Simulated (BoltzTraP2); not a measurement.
# ZnSe: Seebeck coefficient across the gap

Stilleite (ZnSe), cubic, space group F4̄3m (No. 216); a = 5.668 Å. Bands from Quantum ESPRESSO with LDA, interpolated and summed by BoltzTraP2 with a constant relaxation time.

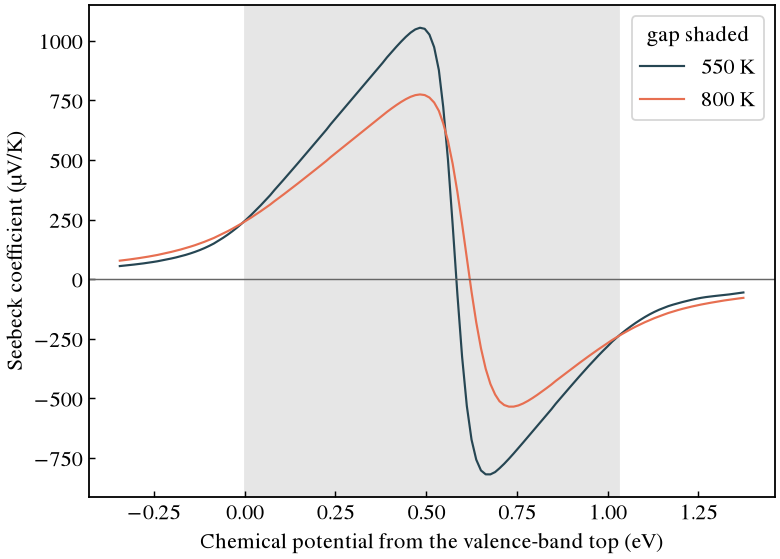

At 550 K S reaches 1055 µV/K on the hole side of the gap and −818 µV/K on the electron side. It passes through zero at 0.58 eV, where the parts of holes and electrons cancel. The rule of Goldsmid and Sharp, E_g ≈ 2e|S|T at the largest |S|, gives 1.16 eV; the gap of these bands is 1.03 eV. The rule is rough where one side conducts better than the other, as here. LDA tends to make gaps too small, and the peaks with them. The bands have no spin–orbit coupling, which in a crystal with Se shifts and splits the band edges somewhat.

Unless a measurement is named, the values are calculated.

Measured cost of this study's runs, whether or not they are used above (LDA, ZnSe, 2 atoms), on shared hosts:

| program | run | k-mesh | cutoff | dense mesh | hardware | wall time |
| --- | --- | --- | --- | --- | --- | --- |
| Quantum ESPRESSO's pw.x | SCF | 8×8×8 | 86 Ry | – | 8 MPI ranks of Arm Neoverse V1 | 8 s |
| Quantum ESPRESSO's pw.x | states at fixed density | 20×20×20 | 86 Ry | 20×20×20 | 8 MPI ranks of Arm Neoverse V1 | 30 s |
| BoltzTraP2 | BoltzTraP2 interpolation and integration | – | – | 20×20×20 | 8 threads of Arm Neoverse V1 | 7.1 s |

Each time is that of one step. Some steps read the files of earlier runs, which need not all be listed here.

[This study's Quantum ESPRESSO runs used version 7.5.]
